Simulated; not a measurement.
# HCl: crystal structure

HCl, orthorhombic, space group Cmcm (No. 63), a = 4.263 Å, b = 5.799 Å and c = 6.932 Å. This is the relaxed structure, by PBEsol.

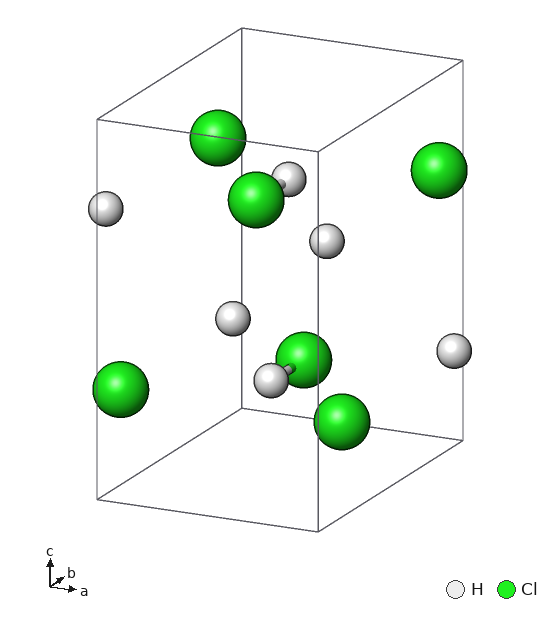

The picture shows more atoms than one cell owns: a corner is shared by eight cells, an edge by four and a face by two. That gives:

| element | place | drawn | share of each | atoms |
| --- | --- | --- | --- | --- |
| H | on a face | 4 | 1/2 | 2 |
| H | inside | 2 | 1 | 2 |
| Cl | on a face | 4 | 1/2 | 2 |
| Cl | inside | 2 | 1 | 2 |

So the cell holds 4 H and 4 Cl, which is four formula units of HCl.

Its volume is 171.36 Å³ and the atoms in it weigh 145.83 u, so the density is 145.83 × 1.6605 / 171.36 = 1.41 g/cm³.

The run (cell relaxation, PBEsol, HCl, 4 atoms, k-mesh 6×6×4, cutoff 420 eV) took 1.3 s on 4 threads of Arm Neoverse V2, shared host.
